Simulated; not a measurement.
# AlGa2N3: further runs on a relaxed guess, part 2 of 2

This session takes a relaxed cell of AlGa2N3 and sets out to get its elastic tensor and repeat the electronic structure at other levels of theory.

DFT PBE, scalar-relativistic, plane waves, PAW. The steps go on from the part before.

## 3. Level of theory: r2SCAN

input.yaml

```yaml
crystal:
  lattice:
    - [3.1820026907, 0.0, 0.0]
    - [-1.5910013454, 2.7556951651, 0.0]
    - [0.0, 0.0, 7.7952401171]
  atoms:
    - { symbol: Al, position: [0.6666666667, 0.3333333333, 0.3330794909] }
    - { symbol: Ga, position: [0.0, 0.0, 0.0027618707] }
    - { symbol: Ga, position: [0.3333333333, 0.6666666667, 0.664067462] }
    - { symbol: "N", position: [0.3333333333, 0.6666666667, 0.9163214255] }
    - { symbol: "N", position: [0.6666666667, 0.3333333333, 0.5767867001] }
    - { symbol: "N", position: [0.0, 0.0, 0.2569830508] }
basis:
  ecutwfc: 500
kpoints:
  mp_grid: { grid: [12, 12, 4] }
  band_path:
    path:
      - [[0.0, 0.0, 0.0], [0.5, 0.0, 0.0], [0.33333333, 0.33333333, 0.0], [0.0, 0.0, 0.0], [0.0, 0.0, 0.5], [0.5, 0.0, 0.5], [0.33333333, 0.33333333, 0.5], [0.0, 0.0, 0.5]]
      - [[0.5, 0.0, 0.5], [0.5, 0.0, 0.0]]
      - [[0.33333333, 0.33333333, 0.5], [0.33333333, 0.33333333, 0.0]]
    npoints: 14
hamiltonian:
  xc: r2scan
scf:
  occupations: { method: gaussian, width: 0.02 }
  n_extra_bands: 15
output:
  forces: true
  stress: true
  eigenvalues: true
  populations: true
  dos: { projected: true, de: 0.02, nscf_kmesh: { grid: [18, 18, 6] } }
  bader: true
  write_density: true
  write_potential: true
  elf: true
  volumetric_format: npy
```

Run with:

```console
$ dft run input.yaml --threads 1 --pin off --max-ram 2560MiB --backend cpu --events-out ev --progress --plain --runs-dir out
```

The program printed:

```text
Warning: RAYON_NUM_THREADS=1 ignored (pool sized by the plan → 1); use --threads N
scf.n_extra_bands = 15 over 22 filled bands (N_el = 44.0): the run solves 37 bands
Engine: dft, x86_64-unknown-linux-gnu
Pseudopotentials: kind: paw
Pseudopotential: Al, paw, valence charge 3, recommended cutoff 500 eV (meta_gga), Al.paw
Pseudopotential: Ga, paw, valence charge 13, recommended cutoff 500 eV (meta_gga), Ga.paw
Pseudopotential: N, paw, valence charge 5, recommended cutoff 500 eV (meta_gga), N.paw
Functional definition: r2SCAN
  parameter k0 = 0.174
  parameter k1 = 0.065
  parameter a1 = 4.9479
  exchange = r2scan_x(k0 = k0, k1 = k1, a1 = a1)
  correlation = r2scan_c
Crystal: 6 atoms, lattice volume = 68.354 Å³
Basis set: ecut = 500 eV, 1739 PW (Γ), exchange–correlation on 96×96×240 points (64 copies of the dense FFT grid, shifted against one another)
Bands: 37, of which v1, the nominal top of the filled ones, is band 22 counted from 1 (21 counted from 0)
Symmetry: 6 space group operations
Space group: P3m1 (ITA 156), of the structure as read, at distance tolerance 4.1e-5 Å
k-points: 69 of 576 (time reversal used)
Non-local potential: Al, projectors of the file, l = 0: 2, l = 1: 2, l = 2: 1
Non-local potential: Ga, projectors of the file, l = 0: 2, l = 1: 2, l = 2: 3, l = 3: 1
Non-local potential: N, projectors of the file, l = 0: 2, l = 1: 2, l = 2: 1
PAW form: soft (Blöchl's): semilocal exchange-correlation on the pseudo side does not see the compensation charge
PAW frozen core: Al, regenerated for the run's functional (the file was generated under x = pbe(κ = 0.804, μ = 0.2195149727645171), c = pbe(β = 0.06672455060314922))
PAW frozen core: Ga, regenerated for the run's functional (the file was generated under x = pbe(κ = 0.804, μ = 0.2195149727645171), c = pbe(β = 0.06672455060314922))
PAW frozen core: N, regenerated for the run's functional (the file was generated under x = pbe(κ = 0.804, μ = 0.2195149727645171), c = pbe(β = 0.06672455060314922))
PAW one-centre angular grid: Al, 302 points (default); XC on 160 Gauss nodes
PAW one-centre angular grid: Ga, 590 points (default); XC on 160 Gauss nodes
PAW one-centre angular grid: N, 302 points (default); XC on 160 Gauss nodes
Initial density: superposition of atomic densities (neutral atoms: chi_scale 0, normalization atom), corrected by the library's trained network
Initial wavefunctions: pseudopotential atomic-orbital guess
Functional: x = r2scan, c = r2scan; τ floored in thin density (d = 2e-4 eV/Å³)
SCF iter   1: F=—  HF=-9280.997754 eV  |F-HF|=—  |Δ(HF+E_count)|=         —  Δρ=1.06e-2  dr2=4.14e-2  dr2_τ=3.13e-1  ethr=1.77e-3  ⟨swp⟩=5.8  Hψ=11331  notcnv=0  defer=38
preconditioner: auto → Resta (q_TF=auto, 2.535 Å⁻¹)  ε∞=3.1  [insulator: Δε(μ)=2.580 eV  Ē_g=20.425 eV  σ=0.020 eV  W_gap=1.00  n_scr=24 (ndim 8)  ℏωp=29.8 eV  f_vac=0.000  D(μ)=0.00/eV (n_scr^D=0)  ε∞_Penn≈3.1]
SCF iter   2: F=—  HF=-9281.121796 eV  |F-HF|=—  |Δ(HF+E_count)|=   1.24e-1  Δρ=5.30e-3  dr2=1.41e-2  dr2_τ=2.96e-4  ethr=9.41e-5  ⟨swp⟩=2.7  Hψ=5111  notcnv=0  defer=661
SCF iter   3: F=—  HF=-9281.120453 eV  |F-HF|=—  |Δ(HF+E_count)|=   1.34e-3  Δρ=3.18e-3  dr2=3.23e-3  dr2_τ=1.78e-4  ethr=3.20e-5  ⟨swp⟩=3.0  Hψ=3655  notcnv=0  defer=661
SCF iter   4: F=—  HF=-9281.120270 eV  |F-HF|=—  |Δ(HF+E_count)|=   1.83e-4  Δρ=3.63e-4  dr2=8.85e-5  dr2_τ=3.71e-5  ethr=7.34e-6  ⟨swp⟩=3.0  Hψ=3741  notcnv=0  defer=661
SCF iter   5: F=—  HF=-9281.120279 eV  |F-HF|=—  |Δ(HF+E_count)|=   9.14e-6  Δρ=1.58e-4  dr2=1.07e-5  dr2_τ=1.41e-6  ethr=2.01e-7  ⟨swp⟩=2.0  Hψ=3388  notcnv=0  defer=661
SCF iter   6: F=—  HF=-9281.120284 eV  |F-HF|=—  |Δ(HF+E_count)|=   4.39e-6  Δρ=7.23e-5  dr2=3.73e-6  dr2_τ=5.08e-7  ethr=2.43e-8  ⟨swp⟩=2.0  Hψ=3050  notcnv=0  defer=661
SCF iter   7: F=—  HF=-9281.120283 eV  |F-HF|=—  |Δ(HF+E_count)|=   5.11e-7  Δρ=1.95e-5  dr2=3.16e-7  dr2_τ=2.08e-8  ethr=8.47e-9  ⟨swp⟩=2.0  Hψ=2703  notcnv=0  defer=661
SCF iter   8: F=-9281.120283 eV  HF=-9281.120283 eV  |F-HF|=9.00e-9  |Δ(HF+E_count)|=   3.23e-8  Δρ=5.56e-6  dr2=2.16e-8  dr2_τ=1.58e-9  ethr=2.27e-10  ⟨swp⟩=12.7  Hψ=17339  notcnv=0
SCF 1 converged in 8 iterations: F = -9281.120283 eV  dr2 = 2.16e-8
NSCF: frozen V_eff on 129 k-points
NSCF: frozen V_eff on 202 k-points
SCF converged after 8 iterations
Free energy (F): -9281.120283 eV
Harris-Foulkes:  -9281.120283 eV  (|F-HF|=9.00e-9)
Internal energy: -9281.120283 eV  (E = F + TS)
E sigma→0 (E₀):  -9281.120283 eV
Fermi energy:    9.625973 eV
--- Per-component energies (eV) ---
  E_band       = -45.133833
  E_kinetic    = 650.654543
  E_local      = -4926.396375  (includes V_loc(G=0)·N_el)
  E_nonlocal   = 1006.477687
  E_hartree    = 2267.256456
  E_xc         = -341.028373
  E_vxc        = -404.597561  (∫ρ·V_xc dr)
  E_paw        = -4876.680823  (= ΣΔE_a)
  E_vpaw       = -927.847226  (= ΣTr[D̂ρ^β])
  E_aug_tail   = -0.000033  (compensation charges beyond the density's cutoff)
  E_vtau       = 22.058130  (kinetic-family band-sum trace: ∫τ·v_τ [+ j·A + Jᵃ·Aᵃ] dr)
  E_ewald      = -3059.948425
  E_core_change = -1.454942  (= ΣΔE_core)
  E_smearing   = -0.000000  (= −TS)
  E_closure    = -0.000000  (closes the sum)
  Σ components = -9281.120283   (vs F -9281.120283, Δ=0.00e0)
--- Forces (eV/Å), atoms counted from 1 ---
  atom   1  Al    -0.00000000     0.00000000     0.01975777
  atom   2  Ga     0.00000000     0.00000000    -0.03577437
  atom   3  Ga    -0.00000000     0.00000000     0.01332580
  atom   4  N      0.00000000    -0.00000000     0.01718740
  atom   5  N      0.00000000    -0.00000000     0.06835585
  atom   6  N      0.00000000    -0.00000000    -0.08292909
  max |Σ_I F_I| component: 7.66e-5 eV/Å
--- Stress (GPa, compression-positive) ---
       -5.680921      -0.000000       0.000000
        0.000000      -5.680921       0.000000
        0.000000       0.000000      -5.628936
  P = ⅓ Tr σ = -5.6636 GPa (-56.636 kbar)
--- Band table (eV; the first three rows and the last of 69) ---
  k-point 0: bands = ["-8.0505", "-7.3706", "-6.8721", "-5.4059", "-5.4059", "-5.3295", "-5.3295", "-5.1212", "-5.1212", "-5.1018", "-5.0604", "-5.0604", "-4.6448", "2.7457", "3.4280", "7.2178", "7.2178", "7.7824", "7.7824", "8.1902", "8.3288", "8.3288", "10.9230", "13.5426", "14.3804", "17.6942", "18.1495", "19.4306", "19.4306", "19.8601", "19.8601", "19.9952", "20.0238", "20.0238", "24.8400", "25.1989", "25.7504"]
  k-point 1: bands = ["-7.9771", "-7.4922", "-6.8503", "-5.4059", "-5.4059", "-5.3295", "-5.3295", "-5.2132", "-5.1211", "-5.1211", "-5.0604", "-5.0604", "-4.4490", "1.9801", "4.5211", "7.2018", "7.2018", "7.4921", "7.8337", "7.8337", "8.2910", "8.2910", "11.4943", "13.2654", "14.3703", "17.7296", "18.2839", "19.3783", "19.3783", "19.6857", "19.8260", "19.8260", "20.2185", "20.2185", "25.0367", "25.1756", "25.1756"]
  k-point 2: bands = ["-7.8373", "-7.6742", "-6.8337", "-5.4059", "-5.4059", "-5.3294", "-5.3294", "-5.2821", "-5.1211", "-5.1211", "-5.0605", "-5.0605", "-4.2933", "1.5809", "5.6974", "6.4235", "7.1871", "7.1871", "7.8926", "7.8926", "8.2441", "8.2441", "12.2868", "12.6838", "14.3613", "17.7573", "18.5241", "19.2890", "19.3170", "19.3170", "19.8883", "19.8883", "20.3266", "20.3266", "24.9213", "24.9213", "25.2638"]
  k-point 68: bands = ["-7.1121", "-6.8795", "-6.1413", "-5.3138", "-5.2364", "-5.2292", "-5.1573", "-5.1290", "-5.0923", "-5.0910", "-4.5873", "-3.6176", "-3.4893", "2.3995", "2.4428", "3.1846", "4.6296", "4.6991", "4.9993", "6.0019", "6.0983", "6.1011", "14.9909", "15.1612", "15.4281", "16.4656", "16.5068", "18.0894", "18.7845", "19.5134", "20.3288", "20.9998", "21.1529", "21.3064", "24.3201", "24.4120", "24.8009"]
--- Löwdin populations: 6 sites ---
  site symbol       q [e]
     0     Al      1.8683
     1     Ga     12.2134
     2     Ga     12.2018
     3      N      5.7637
     4      N      5.8407
     5      N      5.9688
  spilling = 0.003258 (of n_electrons = 44.000000)
--- Bader charges: 6 sites ---
  site symbol  charge [e]  shift [e]
     0     Al      2.4707     0.0011
     1     Ga      1.6220     0.0123
     2     Ga      1.6322     0.0123
     3      N     -1.6367     0.0124
     4      N     -1.8414     0.0090
     5      N     -2.2468     0.0021
  estimated error of the sums over rays = 3.7e-4 e
```

It took 5.4 min on 1 thread of Intel Xeon at 2.50GHz (Skylake/Cascade Lake), shared host; peak memory 0.73 GiB.

Per atom:

| atom | Löwdin electrons | Bader charge (e) | Bader volume (Å³) |
| --- | --- | --- | --- |
| Al1 | 1.87 | +2.47 | 4.0 |
| Ga2 | 12.21 | +1.62 | 9.5 |
| Ga3 | 12.20 | +1.63 | 9.4 |
| N4 | 5.76 | -1.64 | 13.7 |
| N5 | 5.84 | -1.84 | 14.6 |
| N6 | 5.97 | -2.25 | 17.2 |

From bands.tsv, the levels nearest the gap at the path's corners, in eV from the valence-band top:

| point | band 19 | band 20 | band 21 | band 22 | band 23 | band 24 | band 25 | band 26 |
| --- | --- | --- | --- | --- | --- | --- | --- | --- |
| Γ | -0.55 | -0.14 | 0.00 | 0.00 | 2.59 | 5.21 | 6.05 | 9.37 |
| M | -2.26 | -2.06 | -1.47 | -1.31 | 3.68 | 6.40 | 6.79 | 7.40 |
| K | -4.01 | -1.80 | -1.73 | -1.61 | 6.08 | 6.18 | 6.25 | 8.46 |
| Γ | -0.55 | -0.14 | 0.00 | 0.00 | 2.59 | 5.21 | 6.05 | 9.37 |
| A | -0.44 | -0.44 | -0.08 | -0.08 | 3.96 | 4.35 | 6.03 | 9.43 |
| L | -2.25 | -2.12 | -0.96 | -0.92 | 4.80 | 5.08 | 5.61 | 8.08 |
| H | -3.33 | -2.33 | -2.23 | -2.23 | 6.66 | 6.83 | 7.10 | 8.14 |
| A | -0.44 | -0.44 | -0.08 | -0.08 | 3.96 | 4.35 | 6.03 | 9.43 |
| L | -2.25 | -2.12 | -0.96 | -0.92 | 4.80 | 5.08 | 5.61 | 8.08 |
| M | -2.26 | -2.06 | -1.47 | -1.31 | 3.68 | 6.40 | 6.79 | 7.40 |
| H | -3.33 | -2.33 | -2.23 | -2.23 | 6.66 | 6.83 | 7.10 | 8.14 |
| K | -4.01 | -1.80 | -1.73 | -1.61 | 6.08 | 6.18 | 6.25 | 8.46 |

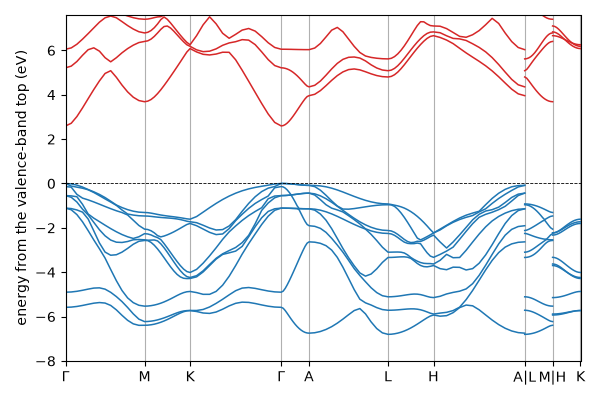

Bands along the path; filled bands blue, empty bands red. Deeper bands lie below the window drawn.

States per cell in windows of 1 eV, from dos.tsv and pdos.tsv (zero at the valence-band top):

| from | to | total | Al 3p | Ga 4s | Ga 4p | N 2s | N 2p |
| --- | --- | --- | --- | --- | --- | --- | --- |
| -6 | -5 | 2.91 | 0.11 | 0.62 | 0.22 | 0.11 | 1.68 |
| -5 | -4 | 1.50 | 0.08 | 0.11 | 0.12 | 0.12 | 0.92 |
| -4 | -3 | 2.55 | 0.16 | 0.11 | 0.36 | 0.08 | 1.74 |
| -3 | -2 | 3.71 | 0.21 | 0.08 | 0.47 | 0.05 | 2.79 |
| -2 | -1 | 4.45 | 0.16 | 0.05 | 0.42 | 0.03 | 3.67 |
| -1 | 0 | 1.98 | 0.02 | 0.01 | 0.12 | 0.01 | 1.75 |
| 0 | 1 | 0.00 | 0.00 | 0.00 | 0.00 | 0.00 | 0.00 |
| 1 | 2 | 0.00 | 0.00 | 0.00 | 0.00 | 0.00 | 0.00 |
| 2 | 3 | 0.01 | 0.00 | 0.00 | 0.00 | 0.00 | 0.00 |
| 3 | 4 | 0.13 | 0.01 | 0.03 | 0.02 | 0.04 | 0.02 |
| 4 | 5 | 0.80 | 0.13 | 0.07 | 0.23 | 0.18 | 0.12 |
| 5 | 6 | 1.91 | 0.26 | 0.20 | 0.54 | 0.38 | 0.34 |
| 6 | 7 | 2.49 | 0.36 | 0.30 | 0.70 | 0.35 | 0.48 |
| 7 | 8 | 1.33 | 0.16 | 0.28 | 0.28 | 0.09 | 0.31 |

A further 27 or so states lie below the table's range.

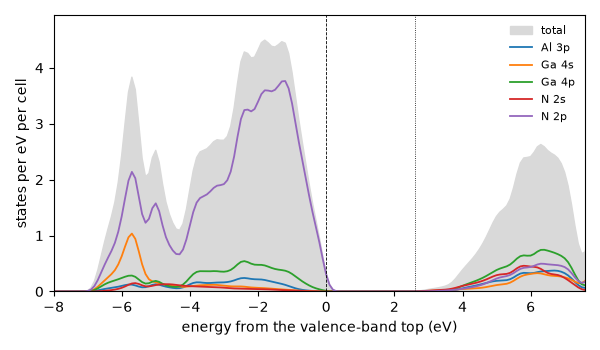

Total and projected density of states, smoothed over about 0.40 eV. The dotted line marks the lowest empty level found on the path.

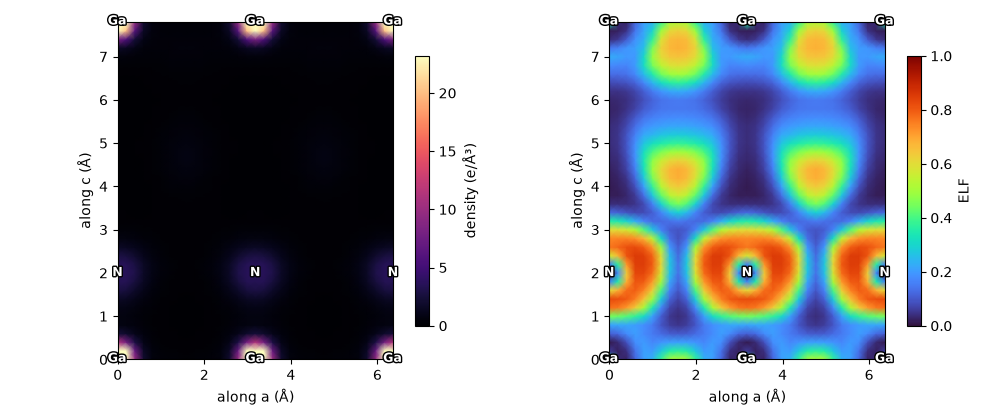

Density (left) and ELF (right) in a lattice plane of the grid's cell (edges 3.18 and 7.80 Å, at 0.000 of the third edge), which holds Ga and N. Only atoms in the plane are labelled; the density scale stops at 23.19 e/Å³. Both are smooth fields of the valence electrons: close to the nuclei they are not physical.

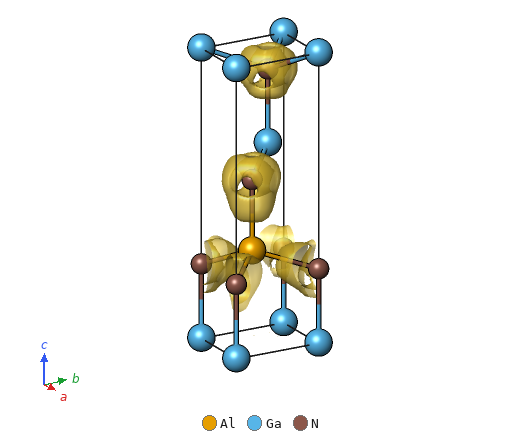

Surface of ELF = 0.79, drawn in one cell.

Maxima of ELF outside the ion cores: 0.90 on the N–Al line, 0.7 Å from N; 0.85 on the N–Ga line, 0.7 Å from N; 0.82 in the shell around N, 0.6 Å from N.

## 4. Band edges anywhere in the zone (r2SCAN)

input.yaml

```yaml
crystal:
  lattice:
    - [3.1820026907, 0.0, 0.0]
    - [-1.5910013454, 2.7556951651, 0.0]
    - [0.0, 0.0, 7.7952401171]
  atoms:
    - { symbol: Al, position: [0.6666666667, 0.3333333333, 0.3330794909] }
    - { symbol: Ga, position: [0.0, 0.0, 0.0027618707] }
    - { symbol: Ga, position: [0.3333333333, 0.6666666667, 0.664067462] }
    - { symbol: "N", position: [0.3333333333, 0.6666666667, 0.9163214255] }
    - { symbol: "N", position: [0.6666666667, 0.3333333333, 0.5767867001] }
    - { symbol: "N", position: [0.0, 0.0, 0.2569830508] }
basis:
  ecutwfc: 500
kpoints:
  mp_grid: { grid: [12, 12, 4] }
  band_path: { path: [VBM, CBM], npoints: 2 }
hamiltonian:
  xc: r2scan
scf:
  occupations: { method: gaussian, width: 0.02 }
output:
  forces: false
  stress: false
  eigenvalues: true
checkpoint:
  read: start.run
  write: ck
  compress: false
  write_wavefunctions: false
  write_every: 100000
```

Run with:

```console
$ dft run input.yaml --threads 1 --pin off --max-ram 2560MiB --backend cpu --events-out ev --progress --plain --runs-dir out
```

The program printed (excerpt; [...] marks lines left out):

```text
[...]
SCF converged after 2 iterations
Free energy (F): -9281.120283 eV
[...]
E sigma→0 (E₀):  -9281.120283 eV
Fermi energy:    9.625926 eV
[...]
--- Band table (eV; the first three rows and the last of 69) ---
  k-point 0: bands = ["-8.0506", "-7.3707", "-6.8721", "-5.4060", "-5.4060", "-5.3295", "-5.3295", "-5.1213", "-5.1213", "-5.1018", "-5.0604", "-5.0604", "-4.6449", "2.7456", "3.4280", "7.2178", "7.2178", "7.7824", "7.7824", "8.1902", "8.3287", "8.3287", "10.9230", "13.5426", "14.3804", [...]
[...]
```

It took 59 s on 1 thread of Intel Xeon at 2.50GHz (Skylake/Cascade Lake), shared host; peak memory 0.5 GiB.

start.run is the saved state of the run that this one goes on from.

## 5. Levels beside the edges (r2SCAN)

Changes to input.yaml since step 4:

```diff
@@ -16,3 +16,2 @@
   mp_grid: { grid: [12, 12, 4] }
-  band_path: { path: [VBM, CBM], npoints: 2 }
 hamiltonian:
@@ -25,2 +24,35 @@
   eigenvalues: true
+  eigenstates:
+    kpoints:
+      - [0.0, 0.0, 0.0]
+      - [0.010128629, -0.005064315, 0.0]
+      - [-0.010128629, 0.005064315, 0.0]
+      - [0.0, 0.00877165, 0.0]
+      - [0.0, -0.00877165, 0.0]
+      - [0.0, 0.0, 0.02481302]
+      - [0.0, 0.0, -0.02481302]
+      - [0.007162022, 0.002621482, 0.0]
+      - [-0.007162022, -0.002621482, 0.0]
+      - [0.007162022, -0.003581011, 0.017545455]
+      - [-0.007162022, 0.003581011, -0.017545455]
+      - [0.0, 0.006202493, 0.017545455]
+      - [0.0, -0.006202493, -0.017545455]
+      - [0.005847767, 0.002140431, 0.014325804]
+      - [-0.005847767, -0.002140431, -0.014325804]
+      - [0.0, 0.0, 0.0]
+      - [0.010128629, -0.005064315, 0.0]
+      - [-0.010128629, 0.005064315, 0.0]
+      - [0.0, 0.00877165, 0.0]
+      - [0.0, -0.00877165, 0.0]
+      - [0.0, 0.0, 0.02481302]
+      - [0.0, 0.0, -0.02481302]
+      - [0.007162022, 0.002621482, 0.0]
+      - [-0.007162022, -0.002621482, 0.0]
+      - [0.007162022, -0.003581011, 0.017545455]
+      - [-0.007162022, 0.003581011, -0.017545455]
+      - [0.0, 0.006202493, 0.017545455]
+      - [0.0, -0.006202493, -0.017545455]
+      - [0.005847767, 0.002140431, 0.014325804]
+      - [-0.005847767, -0.002140431, -0.014325804]
+    e_range: [-4.094257, 4.094257]
 checkpoint:
```

Run with:

```console
$ dft run input.yaml --threads 1 --pin off --max-ram 2560MiB --backend cpu --events-out ev --progress --plain --runs-dir out
```

The program printed (excerpt; [...] marks lines left out):

```text
[...]
NSCF: frozen V_eff on 30 k-points
SCF converged after 2 iterations
Free energy (F): -9281.120283 eV
[...]
E sigma→0 (E₀):  -9281.120283 eV
Fermi energy:    9.625926 eV
[...]
--- Band table (eV; the first three rows and the last of 69) ---
  k-point 0: bands = ["-8.0506", "-7.3707", "-6.8721", "-5.4060", "-5.4060", "-5.3295", "-5.3295", "-5.1213", "-5.1213", "-5.1018", "-5.0604", "-5.0604", "-4.6449", "2.7456", "3.4280", "7.2178", "7.2178", "7.7824", "7.7824", "8.1902", "8.3287", "8.3287", "10.9230", "13.5426", "14.3804", [...]
[...]
```

Wall time 41 s (1 thread of Intel Xeon at 2.50GHz (Skylake/Cascade Lake), shared host); peak memory 0.5 GiB.

The search puts the valence top at k = (0.000, 0.000, 0.000) and the conduction bottom at (0.000, 0.000, 0.000), 2.59 eV apart.

Curvature masses (electron masses; step 0.02 1/Å; n/a where the band is flat or the point is no extremum):

| carrier | band | x | y | z | [110] | [101] | [011] | [111] |
| --- | --- | --- | --- | --- | --- | --- | --- | --- |
| hole | 22 | 1.34 | 1.34 | 3.61 | 1.34 | 2.09 | 1.26 | 2.55 |
| hole | 21 | 0.18 | 0.18 | 3.61 | 0.18 | 0.35 | 0.39 | 0.26 |
| electron | 23 | 0.20 | 0.20 | 0.21 | 0.20 | 0.20 | 0.20 | 0.20 |

Spin-orbit coupling is left out. With atoms this heavy it can split or remix the bands at the edges, so these masses can change.

## 6. Comparison of the levels of theory

| level | gap (eV) | pressure (GPa) | CPU time | against the first |
| --- | --- | --- | --- | --- |
| PBE | 2.14 | 0.0 | 4.4 min | × 1 |
| r2SCAN | 2.59 | -5.7 | 5.4 min | × 1.2 |

All at the geometry relaxed with the first.

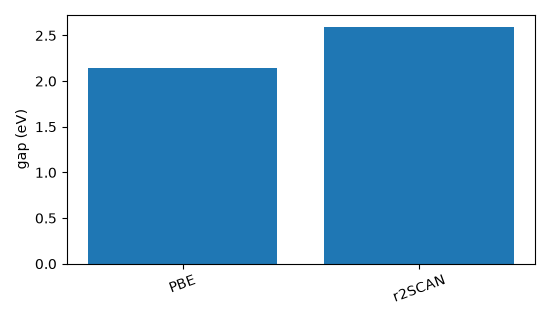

The gap at each level.

## 7. Summary of results

The summary covers parts 1 to 2.

| quantity | value |
| --- | --- |
| gap (r2SCAN) | 2.59 eV, direct on the path |
| Bader charges (r2SCAN) | Al +2.47, Ga +1.62 to +1.63, N -2.25 to -1.64 e |
| gap over the zone (r2SCAN) | 2.59 eV, direct |
| valence top, conduction bottom (fractional k) (r2SCAN) | (0.000, 0.000, 0.000), (0.000, 0.000, 0.000) |
| hole masses (r2SCAN) | 0.18 to 3.61 m0 along the directions sampled |
| electron masses (r2SCAN) | 0.20 to 0.21 m0 along the directions sampled |

What this shows: The gap runs from 2.14 eV with PBE to 2.59 eV with r2SCAN. At this fixed cell r2SCAN gives -5.7 GPa, so it would relax to a smaller volume.
